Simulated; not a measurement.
# Li₅Sn₂ in the zone of its parent lattice

Li₅Sn₂ in the trigonal space group R3̄m; a = 4.740 Å and c = 19.830 Å. Its primitive cell is 7 times as large as that of a simpler lattice with one atom a cell, if the elements that take turns on its sites are counted as one. The map shows how much of each wave vector k of the small cell the states hold. For this picture levels are drawn 200 meV wide (full width at half height); dark means much weight. Calculated with the r²SCAN functional (a plane-wave cutoff of 500 eV and 8 × 8 × 8 k-points). Zero is the Fermi level. Labels are those of the small cell's zone, taken as ideal.

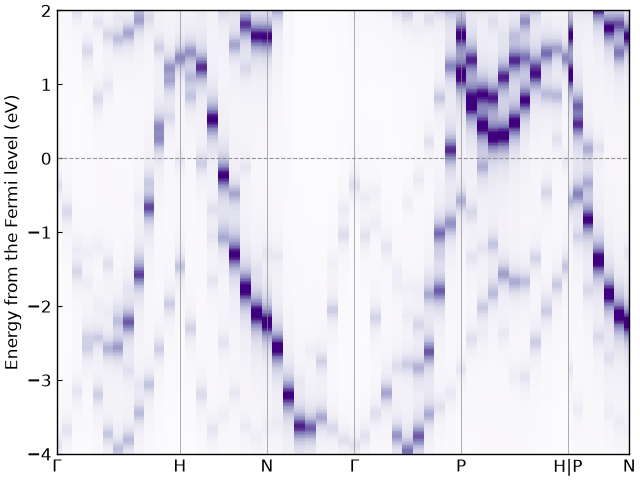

Between −4.0 eV and the Fermi level, 27 % of the weight lies in levels that hold at least 0.8 of a state (levels at one energy counted together), and 56 % in levels under half. Levels that share a state thus hold most of the filled weight in this range. Deeper bands aren't counted, and may be mixed less or more.

Spin–orbit coupling is left out; with Sn it would split and shift some states.

Cost of the run (SCF, states at listed k-points, bands and DOS, r2SCAN, Li5Sn2, 7 atoms, k-mesh 8×8×8, cutoff 500 eV, dense mesh 12×12×12): 8 s of wall time on 4 threads of AMD EPYC 9R45 (Zen 5), shared host.
